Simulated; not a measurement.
**BaZrO3 (Pm-3m): least direct gap against volume**

The cell of BaZrO3 (Pm-3m) is scaled evenly and the response computed anew at each volume, on one mesh. The atoms keep their fractional positions.

Cell: a, b, c = 4.191, 4.191, 4.191 Å (primitive vectors), 5 atoms.

Method: PBEsol, independent particles, k-mesh 6×6×6 with interpolation inside its cells, Gaussian parameter 0.1 eV.

Launch of the response step: `dft run input.yaml --threads 4 --pin off --max-ram 8192MiB --backend cpu --events-out ev --progress --plain --runs-dir out`. The series took 2.8 min in all, on 4 threads of AMD EPYC (Zen 3), on a shared host.

| V/V₀ | V (Å³, primitive cell) | least direct gap (eV) |
| --- | --- | --- |
| 0.94 | 69.21 | 3.3897 |
| 0.96 | 70.69 | 3.3808 |
| 0.98 | 72.16 | ? |
| 1.00 | 73.63 | 3.3505 |
| 1.02 | 75.10 | 3.3296 |
| 1.04 | 76.58 | 3.3062 |
| 1.06 | 78.05 | 3.2797 |

For small changes the quantity should be close to linear in ln V.

Working, on the rows shown:

| x = ln(V/V₀) | y = least direct gap |
| --- | --- |
| -0.0618754 | 3.3897 |
| -0.040822 | 3.3808 |
| 0 | 3.3505 |
| 0.0198026 | 3.3296 |
| 0.0392207 | 3.3062 |
| 0.0582689 | 3.2797 |

Means: x̄ = 0.0024325, ȳ = 3.3394. Σ(x − x̄)(y − ȳ) = -0.009777, Σ(x − x̄)² = 0.01079. Slope = -0.009777 / 0.01079 = -0.9066; intercept = ȳ − slope · x̄ = 3.3416. The line misses the rows shown by up to 0.0091 eV, in a bent pattern, so a parabola y = c₀ + c₁x + c₂x² is fitted. The sums Σx = 0.01459485, Σx² = 0.010820675, Σx³ = -3.8985522e-05, Σx⁴ = 3.1482784e-05, Σy = 20.0365, Σxy = 0.038960832 and Σx²y = 0.036138518 in the three normal equations give c₀ = 3.3503, c₁ = -0.9356, c₂ = -4.79; the parabola misses the rows by at most 0.00033 eV.

**Question.** Predict the last column of the withheld row from the fit.

**Answer.** At x = -0.020203 the parabola gives y = 3.3673 eV. The run gave 3.3675 eV, so the interpolation is off by 0.00022 eV, 0.2 % of the range in the table.

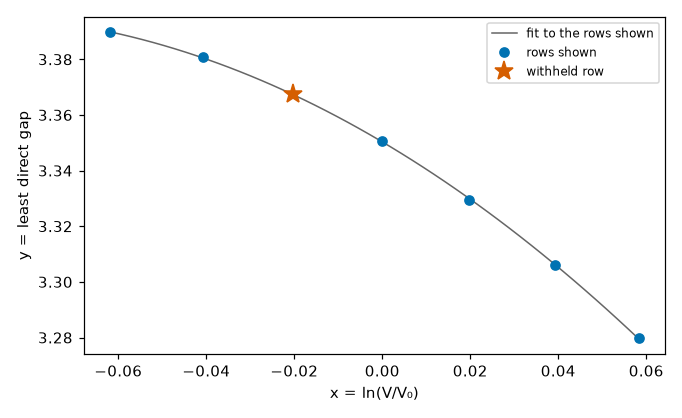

Between the rows on either side of x = 0 the slope is (3.3296 − 3.3675) / (0.019803 − (-0.020203)) = -0.9474. That is a volume deformation potential of -0.9 eV: the least direct gap on this mesh widens by 9 meV for each per cent of compression. PBEsol gaps are as a rule too small. Spin-orbit coupling is left out.
